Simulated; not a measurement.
# A series of single points on FeNi

System: FeNi (P4/mmm, 2 atoms in the cell).
Method: Kohn-Sham DFT of a periodic cell, PBEsol, built-in PAW, spin-polarised.

The 6 runs differ only in the geometry, by an even scaling of the cell at fixed fractional positions. The structure derives from an entry of the Crystallography Open Database.

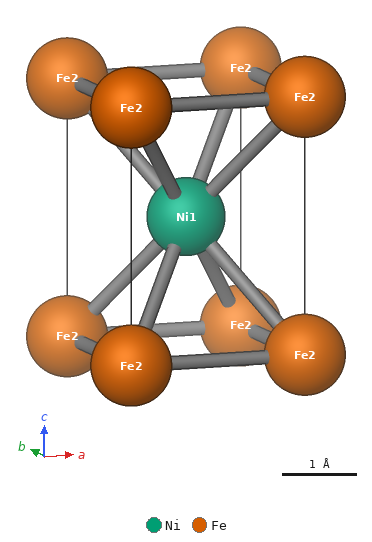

Figure 1. The structure of run 4 (ball-and-stick view of the cell of the calculation, seen slightly off an axis; atoms are numbered from 1 in the order of the input). An atom can appear more than once, as a periodic image.

## Input of run 4
```yaml
crystal:
  lattice:
    - [2.533, 0.0, 0.0]
    - [0.0, 2.533, 0.0]
    - [0.0, 0.0, 3.582]
  atoms:
    - { symbol: Ni, position: [0.5, 0.5, 0.5], spin: 1.0 }
    - { symbol: Fe, position: [0.0, 0.0, 0.0], spin: 3.0 }
hamiltonian:
  xc: pbesol
  pseudopotentials: { kind: paw }
magnetization:
  spin_polarized: true
kpoints:
  mp_grid: { grid: [10, 10, 8] }
scf:
  occupations: { method: fermi_dirac, width: 0.05 }
output:
  forces: true
  stress: true
  eigenvalues: true
```

Command:
```bash
dft run input.yaml --threads 2 --pin off --max-ram 5632MiB --backend cpu --events-out ev --progress --plain --runs-dir out
```

Run 5 differs from it as follows:
```diff
-    - [2.533, 0.0, 0.0]
-    - [0.0, 2.533, 0.0]
-    - [0.0, 0.0, 3.582]
+    - [2.5497753233, 0.0, 0.0]
+    - [0.0, 2.5497753233, 0.0]
+    - [0.0, 0.0, 3.6057225456]
```

## Results, with one run withheld

| run | volume per atom (Å³) | free energy per atom, from the lowest run given (meV) | pressure (GPa) |
| --- | --- | --- | --- |
| 1 | 10.802 | 0.00 | 0.09 |
| 2 | 11.032 | 3.08 | −4.29 |
| 3 | 11.261 | 12.10 | −8.19 |
| 4 | 11.491 | 26.37 | −11.62 |
| 5 | 11.721 | ? | ? |
| 6 | 12.181 | 94.47 | −19.49 |

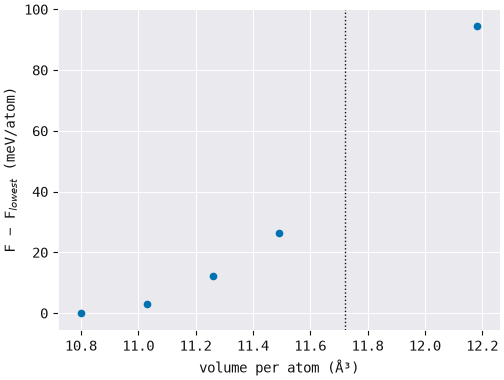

Figure 2. Free energy per atom of the runs given; the dotted line marks run 5.

Fit the runs given and predict run 5.

A cubic polynomial in V^(−2/3) (the Birch–Murnaghan form), fitted to the 5 runs given, misses them by under 0.01 meV per atom. With x = V^(−2/3) − 0.19815 Å⁻², it reads F = 16.284 − 5026.6 x + 3.8016e+05 x² + 1.1914e+06 x³ (meV per atom). At run 5 it gives 45.23 meV per atom, and the run itself gives 45.24. The slope of the fit gives a pressure −dF/dV of −14.60 GPa there, and the run prints −14.61 GPa. The fit has its minimum at 10.808 Å³ per atom, where V d²F/dV² gives 222 GPa. Cell shape and fractional positions are held, so this is the stiffness under even scaling; the relaxed bulk modulus wasn't computed.

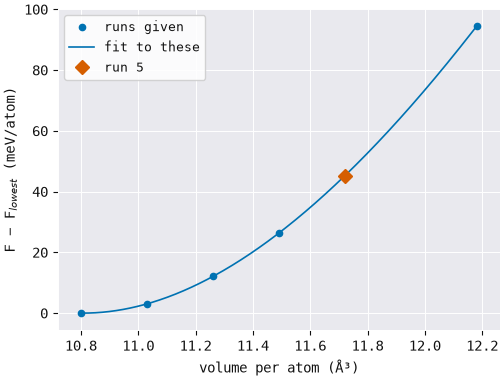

Figure 3. The fit and the withheld run.

## Output, shortened to warnings, some set-up lines, iterations and results (run 5)
```
Basis set: ecut = 420 eV, 481 PW (Γ), exchange–correlation on 36×36×50 points (8 copies of the dense FFT grid, shifted against one another)
Symmetry: 16 space group operations
k-points: 105 of 800
Initial density: superposition of atomic densities (chi_scale 0.1, normalization cell)
[...]
SCF iter   1: F=—  HF=-10253.315053 eV  |F-HF|=—  |Δ(HF+E_count)|=         —  Δρ=6.09e-2 (↑6.05e-2 ↓6.09e-2)  dr2=1.98e0  dr2_m=7.91e-2  M=3.401 μB ∫|m|=3.538 μB  β_m=0.30  …
SCF iter   2: F=—  HF=-10252.669258 eV  |F-HF|=—  |Δ(HF+E_count)|=   6.46e-1  Δρ=3.49e-2 (↑1.16e-2 ↓3.49e-2)  dr2=2.64e-1  dr2_m=6.18e-2  M=3.478 μB ∫|m|=3.646 μB  β_m=0.33  …
SCF iter   3: F=—  HF=-10253.093514 eV  |F-HF|=—  |Δ(HF+E_count)|=   4.24e-1  Δρ=2.16e-2 (↑2.16e-2 ↓1.24e-2)  dr2=8.69e-2  dr2_m=3.77e-2  M=3.480 μB ∫|m|=3.675 μB  β_m=0.32  …
SCF iter   4: F=—  HF=-10253.316869 eV  |F-HF|=—  |Δ(HF+E_count)|=   2.23e-1  Δρ=2.39e-2 (↑1.27e-2 ↓2.39e-2)  dr2=1.24e-1  dr2_m=3.27e-2  M=3.457 μB ∫|m|=3.663 μB  β_m=0.37  …
SCF iter   5: F=—  HF=-10253.679497 eV  |F-HF|=—  |Δ(HF+E_count)|=   3.63e-1  Δρ=1.48e-2 (↑8.08e-3 ↓1.48e-2)  dr2=5.78e-2  dr2_m=1.08e-2  M=3.409 μB ∫|m|=3.646 μB  β_m=0.59  …
SCF iter   6: F=—  HF=-10253.834807 eV  |F-HF|=—  |Δ(HF+E_count)|=   1.55e-1  Δρ=3.04e-3 (↑1.01e-3 ↓3.04e-3)  dr2=2.04e-3  dr2_m=5.69e-4  M=3.356 μB ∫|m|=3.621 μB  β_m=0.66  …
SCF iter   7: F=—  HF=-10253.845998 eV  |F-HF|=—  |Δ(HF+E_count)|=   1.12e-2  Δρ=6.92e-4 (↑6.92e-4 ↓6.21e-4)  dr2=2.14e-4  dr2_m=2.78e-5  M=3.339 μB ∫|m|=3.615 μB  β_m=0.71  …
SCF iter   8: F=—  HF=-10253.846032 eV  |F-HF|=—  |Δ(HF+E_count)|=   3.36e-5  Δρ=2.54e-4 (↑2.38e-4 ↓2.54e-4)  dr2=2.34e-5  dr2_m=6.67e-6  M=3.338 μB ∫|m|=3.615 μB  β_m=0.85  …
SCF iter   9: F=—  HF=-10253.846037 eV  |F-HF|=—  |Δ(HF+E_count)|=   5.11e-6  Δρ=3.12e-5 (↑1.65e-5 ↓3.12e-5)  dr2=1.53e-7  dr2_m=6.02e-8  M=3.338 μB ∫|m|=3.614 μB  β_m=0.88  …
SCF iter  10: F=—  HF=-10253.846038 eV  |F-HF|=—  |Δ(HF+E_count)|=   6.03e-7  Δρ=2.09e-5 (↑5.02e-6 ↓2.09e-5)  dr2=8.70e-8  dr2_m=3.22e-8  M=3.338 μB ∫|m|=3.614 μB  β_m=0.88  …
SCF iter  11: F=-10253.846038 eV  HF=-10253.846038 eV  |F-HF|=1.97e-8  |Δ(HF+E_count)|=   5.54e-9  Δρ=6.25e-6 (↑5.66e-6 ↓6.25e-6)  dr2=2.28e-8  dr2_m=3.43e-10  M=3.338 μB …
SCF 1 converged in 11 iterations: F = -10253.846038 eV  dr2 = 2.28e-8
SCF converged after 11 iterations
Magnetization: 3.3380 μB (18.6690 up, 15.3310 down)
Absolute magnetization: 3.6150 μB (∫|ρ↑−ρ↓|, with the PAW one-centre terms)
Spin contamination: 0.0802 ħ² per cell (⟨S²⟩ above its minimum at these occupations)
Per-site moments (μB) at R_I (Å): [(0.6976520747356888, 1.0517525263610426), (2.720371467270857, 1.0517525263610426)]
Free energy (F): -10253.846038 eV
Harris-Foulkes:  -10253.846038 eV  (|F-HF|=1.97e-8)
Internal energy: -10253.836389 eV  (E = F + TS)
E sigma→0 (E₀):  -10253.841213 eV
Entropy (-TS):   -0.009649 eV (-4.825 meV/atom)
Fermi energy:    17.217671 eV
--- Per-component energies (eV) ---
  E_band       = -534.583642
  E_kinetic    = 629.382838
  E_local      = -5679.157032  (includes V_loc(G=0)·N_el)
  E_nonlocal   = 857.556031
  E_hartree    = 2368.837834
  E_xc         = -200.333528
  E_vxc        = -259.070807  (∫ρ·V_xc dr)
  E_paw        = -2930.136869  (= ΣΔE_a)
  E_vpaw       = -820.983445  (= ΣTr[D̂ρ^β])
  E_aug_tail   = 0.001263  (compensation charges beyond the density's cutoff)
  E_ewald      = -5300.363416
  E_core_change = 0.376491  (= ΣΔE_core)
  E_smearing   = -0.009649  (= −TS)
  E_closure    = -0.000000  (closes the sum)
  Σ components = -10253.846038   (vs F -10253.846038, Δ=0.00e0)
--- Forces (eV/Å), atoms counted from 1 ---
  atom   1  Ni     0.00000000     0.00000000     0.00000000
  atom   2  Fe    -0.00000000    -0.00000000     0.00000000
  max |Σ_I F_I| component: 1.77e-30 eV/Å
--- Stress (GPa, compression-positive) ---
      -14.555806       0.000000       0.000000
        0.000000     -14.555806       0.000000
        0.000000       0.000000     -14.722594
  P = ⅓ Tr σ = -14.6114 GPa (-146.114 kbar)
```

Cost: 6 timed runs behind this (PBEsol single point; inputs of 2 atoms) took 5.9 to 6.4 s of wall time each (median 6 s), on 2 threads of Arm Neoverse V1. The hosts were shared, and the program was a development build.
